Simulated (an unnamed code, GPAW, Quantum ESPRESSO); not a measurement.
# Angle-resolved view of monolayer TlI

Wanted: the bands by layer, the work function or ionisation potential, and valence spectra of monolayer TlI. Spin–orbit coupling is left out of the bands unless a step names it.

Calculated with the unnamed code, Quantum ESPRESSO 7.5 and GPAW 26.7.0; DFT, LDA, plane-wave PAW, default files, scalar-relativistic, in the first sound run; inputs show where later runs differ.

The database entry behind the starting cell is an old determination (1936), so it need not match the best structure at ambient conditions.

### Step 1. The starting structure

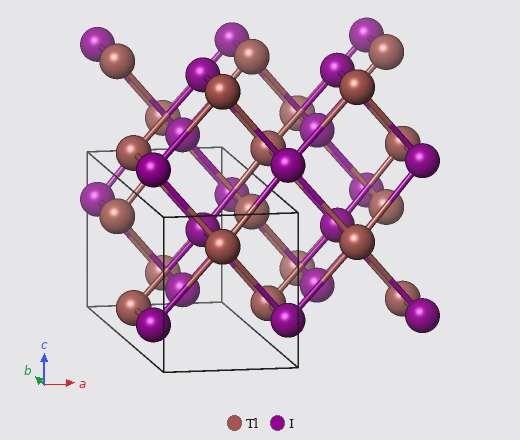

The cell as given, slightly off an axis (thallium brown, iodine purple). 2×1×2 cells are drawn. This picture shows the conventional cell, with its axes. Some periodic images of atoms are drawn too.

### Step 2. The crystal that the slab is cut from

The crystal itself, as given and without relaxation, is the reference for what the surface changes.

The input, input.yaml:

```yaml
crystal:
  lattice:
    - [2.285, -6.46, 0.0]
    - [2.285, 6.46, 0.0]
    - [0.0, 0.0, 5.24]
  atoms:
    - { symbol: Tl, position: [0.392, 0.608, 0.75] }
    - { symbol: Tl, position: [0.608, 0.392, 0.25] }
    - { symbol: I, position: [0.133, 0.867, 0.75] }
    - { symbol: I, position: [0.867, 0.133, 0.25] }
kpoints:
  mp_grid: { grid: [6, 6, 6] }
scf:
  occupations: { method: fermi_dirac, width: 0.02 }
  n_extra_bands: 12
hamiltonian:
  xc: lda
  pseudopotentials: { kind: paw }
output:
  forces: true
  stress: true
  efg: { contact_densities: true }
  dos:
    projected: true
    de: 0.05
    e_range: [-30, 12]
    nscf_kmesh: { grid: [10, 10, 8] }
```

On the command line:

```bash
dft run input.yaml --threads 4 --pin off --max-ram 12288MiB --backend cpu --events-out ev --progress --plain --runs-dir out
```

Numbers of over 12 decimals in the logs are rounded to 6 here.

Log:

```text
scf.n_extra_bands = 12 over 30 filled bands (N_el = 60.0): the run solves 42 bands
I, Tl: output.efg is read without spin–orbit coupling, which moves field gradients at and beside such atoms by some per cent and up to a factor of two; PAW files take it under magnetization.noncollinear and magnetization.spin_orbit
Engine: dft, x86_64-unknown-linux-gnu
Pseudopotentials: kind: paw
Pseudopotential: Tl, paw, valence charge 13, recommended cutoff 420 eV (normal), Tl.paw
Pseudopotential: I, paw, valence charge 17, recommended cutoff 420 eV (normal), I.paw
Functional definition: SPW92
  exchange = slater_x
  correlation = pw_c
Crystal: 4 atoms, lattice volume = 154.696 Å³
Basis set: ecut = 420 eV, 3043 PW (Γ)
Bands: 42, of which v1, the nominal top of the filled ones, is band 30 counted from 1 (29 counted from 0)
Symmetry: 8 space group operations
Space group: Cmcm (ITA 63), of the structure as read, at distance tolerance 5.4e-5 Å
k-points: 52 of 216
Non-local potential: Tl, projectors of the file, l = 0: 2, l = 1: 2, l = 2: 2, l = 3: 1
Non-local potential: I, projectors of the file, l = 0: 2, l = 1: 2, l = 2: 2, l = 3: 2
PAW form: soft (Blöchl's): semilocal exchange-correlation on the pseudo side does not see the compensation charge
PAW frozen core: Tl, regenerated for the run's functional, and the local potential with it (the file was generated under x = pbe(κ = 0.804, μ = 0.219515), c = pbe(β = 0.066725))
PAW frozen core: I, regenerated for the run's functional, and the local potential with it (the file was generated under x = pbe(κ = 0.804, μ = 0.219515), c = pbe(β = 0.066725))
PAW one-centre angular grid: Tl, 590 points (default); XC on 64 Gauss nodes
PAW one-centre angular grid: I, 590 points (default); XC on 64 Gauss nodes
Initial density: superposition of atomic densities (neutral atoms: chi_scale 0, normalization atom), corrected by the library's trained network
Initial wavefunctions: pseudopotential atomic-orbital guess
Functional: x = slater, c = lda
SCF iter   1: F=—  HF=-37007.027581 eV  |F-HF|=—  |Δ(HF+E_count)|=         —  Δρ=4.15e-3  dr2=2.39e-2  ethr=1.77e-3  ⟨swp⟩=8.7  Hψ=10865  notcnv=0  defer=65
preconditioner: auto → Resta (q_TF=auto, 2.330 Å⁻¹)  ε∞=3.0  [insulator: Δε(μ)=1.992 eV  Ē_g=13.466 eV  σ=0.020 eV  W_gap=1.00  n_scr=30 (ndim 8)  ℏωp=18.9 eV  f_vac=0.037  D(μ)=0.00/eV (n_scr^D=0)  ε∞_Penn≈3.0]
SCF iter   2: F=—  HF=-37007.017147 eV  |F-HF|=—  |Δ(HF+E_count)|=   1.04e-2  Δρ=2.04e-3  dr2=5.09e-3  ethr=3.98e-5  ⟨swp⟩=2.8  Hψ=4058  notcnv=0  defer=267
SCF iter   3: F=—  HF=-37007.015960 eV  |F-HF|=—  |Δ(HF+E_count)|=   1.19e-3  Δρ=4.11e-4  dr2=2.70e-4  ethr=8.49e-6  ⟨swp⟩=2.4  Hψ=3381  notcnv=0  defer=267
SCF iter   4: F=—  HF=-37007.015893 eV  |F-HF|=—  |Δ(HF+E_count)|=   6.70e-5  Δρ=1.25e-4  dr2=3.35e-5  ethr=4.50e-7  ⟨swp⟩=2.0  Hψ=3477  notcnv=0  defer=267
SCF iter   5: F=—  HF=-37007.015883 eV  |F-HF|=—  |Δ(HF+E_count)|=   1.05e-5  Δρ=2.47e-5  dr2=7.44e-7  ethr=5.59e-8  ⟨swp⟩=2.3  Hψ=2609  notcnv=0  defer=267
SCF iter   6: F=-37007.015883 eV  HF=-37007.015883 eV  |F-HF|=4.53e-9  |Δ(HF+E_count)|=   2.99e-7  Δρ=6.82e-6  dr2=6.14e-8  ethr=1.67e-10  ⟨swp⟩=12.9  Hψ=12553  notcnv=0
SCF 1 converged in 6 iterations: F = -37007.015883 eV  dr2 = 6.14e-8
  greatest PAW one-centre occupation: 1.000 electrons in one spin orbital (limit 2), on the I atom at site 3 (counted from 0), in its partial waves of l = 2
NSCF: frozen V_eff on 155 k-points
SCF converged after 6 iterations
Free energy (F): -37007.015883 eV
Harris-Foulkes:  -37007.015883 eV  (|F-HF|=4.53e-9)
Internal energy: -37007.015883 eV  (E = F + TS)
E sigma→0 (E₀):  -37007.015883 eV
Fermi energy:    6.351739 eV
--- Per-component energies (eV) ---
  E_band       = -835.652047
  E_kinetic    = 1041.276908
  E_local      = -6009.341429  (includes V_loc(G=0)·N_el)
  E_nonlocal   = 472.142113
  E_hartree    = 2792.588625
  E_xc         = -711.812433
  E_vxc        = -542.208280  (∫ρ·V_xc dr)
  E_paw        = -29052.007293  (= ΣΔE_a)
  E_vpaw       = -1382.691517  (= ΣTr[D̂ρ^β])
  E_aug_tail   = 0.000192  (compensation charges beyond the density's cutoff)
  E_ewald      = -5541.141874
  E_core_change = 1.279308  (= ΣΔE_core)
  E_smearing   = -0.000000  (= −TS)
  E_closure    = -0.000000  (closes the sum)
  Σ components = -37007.015883   (vs F -37007.015883, Δ=0.00e0)
--- Forces (eV/Å), atoms counted from 1 ---
  atom   1  Tl     0.00000000     0.05357735     0.00000000
  atom   2  Tl    -0.00000000    -0.05357735    -0.00000000
  atom   3  I     -0.00000000    -0.03104013    -0.00000000
  atom   4  I      0.00000000     0.03104013     0.00000000
  max |Σ_I F_I| component: 6.94e-18 eV/Å
--- Stress (GPa, compression-positive) ---
       -1.750895      -0.000000       0.000000
       -0.000000      -2.019773      -0.000000
        0.000000      -0.000000      -2.068327
  P = ⅓ Tr σ = -1.9463 GPa (-19.463 kbar)
--- PAW observables at the nuclei: V_zz in 10²¹ V/m², potentials from the cell's mean, atoms counted from 1 ---
  atom   1  Tl V_zz =    +2.220209   η = 0.5042   by run symmetry: allowed
            electrostatic potential = -17129.719173 V   contact ρ = 15225546.923519 e/Å³
  atom   2  Tl V_zz =    +2.220209   η = 0.5042   by run symmetry: allowed
            electrostatic potential = -17129.719173 V   contact ρ = 15225546.923519 e/Å³
  atom   3  I  V_zz =    +2.730282   η = 0.1459   by run symmetry: allowed
            electrostatic potential = -8888.621681 V   contact ρ = 1597661.002968 e/Å³
  atom   4  I  V_zz =    +2.730282   η = 0.1459   by run symmetry: allowed
            electrostatic potential = -8888.621681 V   contact ρ = 1597661.002968 e/Å³
--- Band table (eV; the first three rows and the last of 52) ---
  k-point 0: bands = [... 26 lower, 4.1865, 4.2164, 4.2293, 4.6109, 9.7703, 10.1854, 10.3413, 10.4296, ... 8 higher]
  k-point 1: bands = [... 26 lower, 4.2972, 4.3126, 4.4713, 4.5051, 9.2925, 9.8296, 9.9731, 10.3950, ... 8 higher]
  k-point 2: bands = [... 26 lower, 4.4773, 4.4923, 4.8167, 5.0356, 8.3900, 8.9183, 9.3741, 9.5841, ... 8 higher]
  k-point 51: bands = [... 26 lower, 4.6606, 4.6606, 5.2859, 5.2859, 7.4321, 7.4321, 9.6024, 9.6024, ... 8 higher]
```

Wall time 16 s (4 threads of Intel Xeon Platinum 8488C (Sapphire Rapids), shared host); peak memory 0.91 GiB.

Reading the cycles: dr2 is the Hartree energy of the density residual (eV), the measure of convergence; HF is the Harris–Foulkes estimate of the energy, which meets the free energy F at convergence.

This step gave:

| Property | Result |
| --- | --- |
| free energy | -37007.0159 eV |
| Fermi energy | 6.352 eV |
| symmetry operations | 8 |
| pressure | -1.946 GPa |
| gap on the k-mesh | 2.042 eV |
| zero of energy | valence-band maximum |
| share of occupied states in no projected shell | 0.0015 of the occupied states in the window |

Maxima picked by a test of local sharpness, so broad peaks and shoulders can be missing; peaks within 0.45 eV of a curve's cut are left out. Valence peaks, by row:

```
photon energy (eV)  binding energy (eV)  height (% of the maximum within 13 eV)  main shell  its share (%)
              21.2                5.068                                   13.31        I 5p          68.43
              21.2               0.8679                                     100        I 5p          96.59
              40.8                10.02                                     100       Tl 5d          99.96
              1487                10.02                                     100       Tl 5d          99.41
              1487               0.8679                                   7.471        I 5p             90
              2150                10.02                                     100       Tl 5d          99.39
              2150               0.8679                                   7.442        I 5p           89.2
              9252                11.47                                   18.42        I 5s          70.18
              9252                10.02                                     100       Tl 5d          98.52
              9252                5.068                                   6.319       Tl 6s          73.59
              9252               0.8679                                   11.39        I 5p          82.73
```

Recipe: projected DOS times atomic cross section and asymmetry factor (unpolarised light, 60° from the beam), occupied states only, Fermi edge at 300 K, a Lorentzian width of 0.2 eV growing by 0.03 eV per eV of binding energy, and a resolution of 0.45 eV. Curves are cut 10 eV under the photon energy, above any shell that the free atom's threshold puts out of reach, or at the lower edge of the window: 9 eV at 21.2 eV, 13.3 eV at 40.8 eV, 13.3 eV at 1486.7 eV, 13.3 eV at 2150 eV and 13.3 eV at 9251.7 eV. Matrix elements of the solid and inelastic losses aren't modelled, nor non-dipole terms, which matter above 3 keV.

How the area divides among the shells (%):

```
shell  21.2 eV  40.8 eV  1486.7 eV  2150 eV  9251.7 eV
Tl 6s      3.5      0.1        2.1      2.3        6.5
Tl 6p      5.0      0.2        0.5      0.6        1.3
Tl 5d      0.0     97.3       82.5     82.2       69.5
 I 5s      0.0      0.2        4.8      4.9       10.6
 I 5p     91.5      2.2       10.1     10.0       12.1
```

### Step 3. Relaxing the atoms

System of this step: TlI. The cell holds 4 atoms: 2 Tl and 2 I. Cell: a = 5.240 Å, b = 4.570 Å, c = 18.669 Å, α = 90.0°, β = 90.0°, γ = 90.0°. It derives from TlI. How the cell was made: sheets cut from a layered crystal; 1 sheet. Regions: L1, 2 atoms (1 I and 1 Tl); L2, 2 atoms (1 Tl and 1 I). Vacuum lies along c.

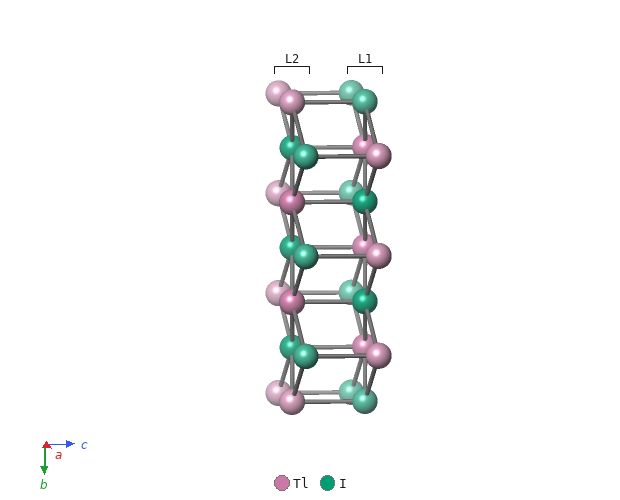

The cell of this step (thallium pink, iodine teal). 1×2×1 cells are drawn. Some periodic images of atoms are drawn too.

The cut or typed positions aren't at rest, and spectra shift with geometry, so the relaxation comes first. A dispersion term is on. Its parameters are those fitted for PBE, a rough choice beside LDA, which binds strongly by itself.

The input, input.yaml:

```yaml
crystal:
  lattice:
    - [5.24, 0.0, 0.0]
    - [0.0, 4.57, 0.0]
    - [0.0, 0.0, 18.66928]
  atoms:
    - { symbol: Tl, position: [0.25, 0.0, 0.598270528] }
    - { symbol: I, position: [0.75, 0.5, 0.580969379] }
    - { symbol: I, position: [0.25, 0.0, 0.419030621] }
    - { symbol: Tl, position: [0.75, 0.5, 0.401729472] }
kpoints:
  mp_grid: { grid: [4, 6, 1] }
scf:
  occupations: { method: fermi_dirac, width: 0.02 }
  n_extra_bands: 8
hamiltonian:
  xc: lda
  pseudopotentials: { kind: paw }
  dispersion: d3bj
output:
  forces: true
  write_potential: true
  volumetric_format: []
relax:
  f_tol: 0.03
  max_steps: 45
```

Log:

```text
Warning: the engine holds no damping parameters fitted to this dispersion correction and functional, so the run takes those fitted to pbe (hamiltonian.dispersion, under Limitations)
[...]
Crystal: 4 atoms, lattice volume = 447.070 Å³
Basis set: ecut = 420 eV, 8789 PW (Γ)
Bands: 38, of which v1, the nominal top of the filled ones, is band 30 counted from 1 (29 counted from 0)
Symmetry: 8 space group operations
[...]
k-points: 12 of 24
[...]
SCF iter   1: F=—  HF=-37007.272367 eV  |F-HF|=—  |Δ(HF+E_count)|=         —  Δρ=2.43e-3  dr2=2.19e-2  ethr=1.77e-3  ⟨swp⟩=10.0  Hψ=2332  notcnv=0
[...]
SCF iter   6: F=-37007.263374 eV  HF=-37007.263374 eV  |F-HF|=1.79e-8  |Δ(HF+E_count)|=   5.21e-7  Δρ=5.79e-6  dr2=2.46e-7  ethr=2.34e-9  ⟨swp⟩=7.2  Hψ=3247  notcnv=0
SCF 1 converged in 6 iterations: F = -37007.263374 eV  dr2 = 2.46e-7
[...]
relax step   1: F+E_penalty+E_count = -37007.26337411 eV  Δ(F+E_penalty+E_count) = +0.000e0 eV  max|allowed force component| = 3.578e-1 eV/Å  Δτ_max = 0.0000 Å  (6 SCF iters, dr2 threshold 2.25e-5 eV, accepted)
[...]
iter 1 solved again at ethr=3.05e-5 eV; its pass at ethr=3.10e-3 eV (dr2=1.83e-2 eV) is discarded
[...]
SCF iter   5: F=-37007.346272 eV  HF=-37007.346269 eV  |F-HF|=2.72e-6  |Δ(HF+E_count)|=   7.31e-6  Δρ=1.73e-5  dr2=1.87e-6  ethr=1.33e-8  ⟨swp⟩=10.8  Hψ=3911  notcnv=0
SCF 2 converged in 5 iterations: F = -37007.346272 eV  dr2 = 1.87e-6
relax step   2: F+E_penalty+E_count = -37007.34627214 eV  Δ(F+E_penalty+E_count) = -8.290e-2 eV  max|allowed force component| = 1.371e-1 eV/Å  Δτ_max = 0.1354 Å  (5 SCF iters, dr2 threshold 8.00e-6 eV, accepted)
SCF iter   1: F=—  HF=-37007.353688 eV  |F-HF|=—  |Δ(HF+E_count)|=         —  Δρ=8.91e-4  dr2=8.25e-3  ethr=1.02e-4  ⟨swp⟩=5.0  Hψ=1318  notcnv=0  defer=24
[...]
SCF iter   5: F=-37007.351744 eV  HF=-37007.351743 eV  |F-HF|=1.06e-6  |Δ(HF+E_count)|=   1.87e-6  Δρ=1.07e-5  dr2=6.61e-7  ethr=1.96e-9  ⟨swp⟩=8.7  Hψ=3336  notcnv=0
SCF 3 converged in 5 iterations: F = -37007.351744 eV  dr2 = 6.61e-7
relax step   3: F+E_penalty+E_count = -37007.35174395 eV  Δ(F+E_penalty+E_count) = -5.472e-3 eV  max|allowed force component| = 8.624e-2 eV/Å  Δτ_max = 0.0826 Å  (5 SCF iters, dr2 threshold 1.17e-6 eV, accepted)
[...]
relax step   4: F+E_penalty+E_count = -37007.35473057 eV  Δ(F+E_penalty+E_count) = -2.987e-3 eV  max|allowed force component| = 2.382e-3 eV/Å  Δτ_max = 0.0195 Å  (5 SCF iters, dr2 threshold 1.09e-6 eV, accepted)
[...]
SCF iter   2: F=-37007.354731 eV  HF=-37007.354731 eV  |F-HF|=4.45e-8  |Δ(HF+E_count)|=   6.91e-8  Δρ=1.83e-6  dr2=1.62e-8  ethr=1.67e-10  ⟨swp⟩=6.8  Hψ=2748  notcnv=0
SCF 5 converged in 2 iterations: F = -37007.354731 eV  dr2 = 1.62e-8
relax step   5: F+E_penalty+E_count = -37007.35473061 eV  Δ(F+E_penalty+E_count) = -4.091e-8 eV  max|allowed force component| = 2.340e-3 eV/Å  Δτ_max = 0.0000 Å  (2 SCF iters, accepted)
NSCF: frozen V_eff on 12 k-points
the band table was solved once a step of the walk had ended and its energy, with any forces and stress, was formed, with the checks that follow a solve (2466 applications of the Hamiltonian). They found nothing against the state; the energy, forces and stress were not computed again (output.eigenvalues in the input reference)
WARN: The output density's exchange-correlation potential varies sharply where the density is thin. Do not read a vacuum level from v_tot or v_xc, or from such a field of the output density. On a cell that repeats whose density bears no net charge and no dipole along the vacuum's axis use v_es (v_loc + v_h of the components); under efield.dipole_correction with no amplitude use v_es + v_field, which holds any externa [...]
SCF converged after 2 iterations
Free energy (F): -37007.354731 eV
[...]
Internal energy: -37007.354731 eV  (E = F + TS)
E sigma→0 (E₀):  -37007.354731 eV
Fermi energy:    -0.591431 eV
[...]
--- Forces (eV/Å), atoms counted from 1 ---
  atom   1  Tl     0.00000000    -0.00000000    -0.00130866
  atom   2  I      0.00000000    -0.00000000    -0.00234021
  atom   3  I      0.00000000     0.00000000     0.00234021
  atom   4  Tl     0.00000000     0.00000000     0.00130866
  max |Σ_I F_I| component: 2.02e-28 eV/Å
--- Band table (eV; the first three rows and the last of 12) ---
  k-point 0: bands = [... 26 lower, -3.1487, -3.0871, -2.5328, -2.1797, 1.3698, 2.9366, 3.4967, 3.4987, ... 4 higher]
  k-point 1: bands = [... 26 lower, -3.0801, -3.0318, -2.4158, -2.1754, 1.4520, 2.2531, 2.7677, 2.8071, ... 4 higher]
  k-point 2: bands = [... 26 lower, -2.9733, -2.8117, -2.1844, -2.1317, 0.8459, 1.2561, 1.7525, 1.8955, ... 4 higher]
  k-point 11: bands = [... 26 lower, -3.6233, -3.6233, -2.7299, -2.7299, 2.6892, 2.6892, 3.0253, 3.0253, ... 4 higher]
--- Relaxed structure (5 steps of the walk, 5 accepted, 0 SCFs on fresh bases) ---
  F+E_penalty+E_count = -37007.35473061 eV   max|allowed force component| = 2.340e-3 eV/Å
  atoms:
    - { symbol: Tl, position: [0.25, -2.4267095139513933e-18, 0.587569] }
    - { symbol: I, position: [0.75, 0.500000, 0.579637] }
    - { symbol: I, position: [0.25, 3.02157636807769e-19, 0.420363] }
    - { symbol: Tl, position: [0.75, 0.500000, 0.412431] }
```

Elapsed: 7.9 s, on 4 threads; peak memory 0.93 GiB.

The steps of the relaxation:

```
step  energy less that of the first step (eV)  largest force component (eV/Å)
   1                                   0.0000                          0.3578
   2                                  -0.0829                          0.1371
   3                                  -0.0884                          0.0862
   4                                  -0.0914                          0.0024
   5                                  -0.0914                          0.0023
```

The run keeps the 8 symmetry operations that it works with, so distortions that break them were not tested.

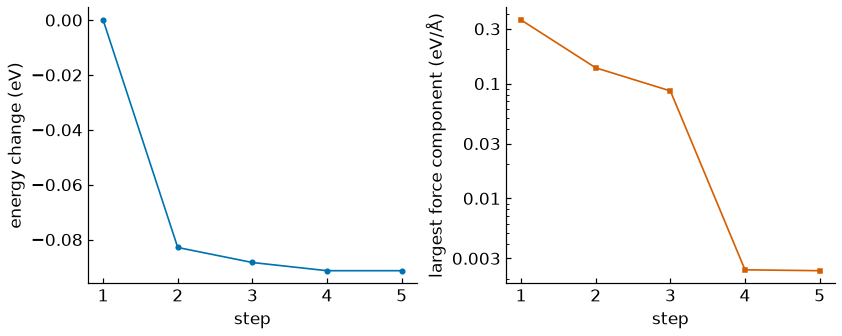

Energy and largest force along the relaxation.

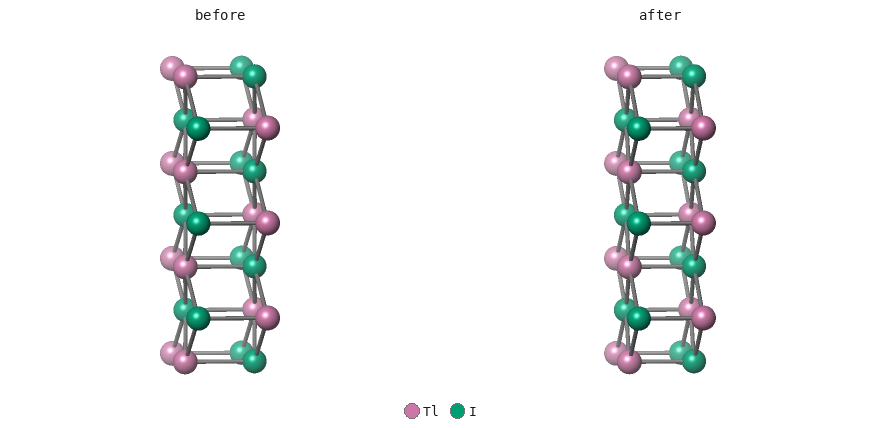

Before and after, at one scale.

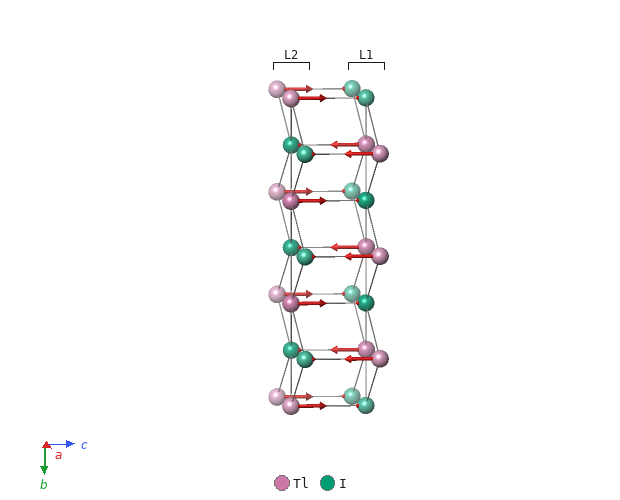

Displacements in the relaxation, exaggerated; the longest in the cell stands for 0.20 Å. 1×2×1 cells are drawn. Some periodic images of atoms are drawn too.

The atoms that moved most (Å):

```
atom     dx     dy      dz  length
 Tl1  0.000  0.000  -0.200   0.200
 Tl4  0.000  0.000   0.200   0.200
  I2  0.000  0.000  -0.025   0.025
  I3  0.000  0.000   0.025   0.025
```

The relaxed structure:

```xyz
4
Lattice="5.2400 0.0000 0.0000 0.0000 4.5700 0.0000 0.0000 0.0000 18.6693" Properties=species:S:1:pos:R:3
Tl    1.3100    0.0000   10.9695
I     3.9300    2.2850   10.8214
I     1.3100    0.0000    7.8479
Tl    3.9300    2.2850    7.6998
```

A gap read on the k-mesh alone can miss the band edges.

This step gave:

```
free energy                                                         : -37007.3547 eV
Fermi energy                                                        : -0.5914 eV
gap on the k-mesh                                                   : 2.102 eV
ionisation potential, upper face                                    : 5.390 eV
upper vacuum level less the lowest empty level (Kohn–Sham affinity) : 3.288 eV
ionisation potential, lower face                                    : 5.390 eV
```

The relaxation ends 23 meV an atom lower, with a largest force component of 0.0023 eV/Å.

(Continued in part 2 of 6.)

[Logs are printed without paths, hosts, clocks, repeated set-up lines and the standing remarks that a program may print on its own settings, such as how far it seeks lower states.]

[Hosts, paths, dates, database ids (printed as entryN), source tags and the programs' standing remarks are cut or masked in the printed files.]

[Maps of the electrostatic potential energy from the unnamed code leave out the sawtooth potential of an applied field or a dipole correction, so their vacuum need not be flat; work functions include it.]
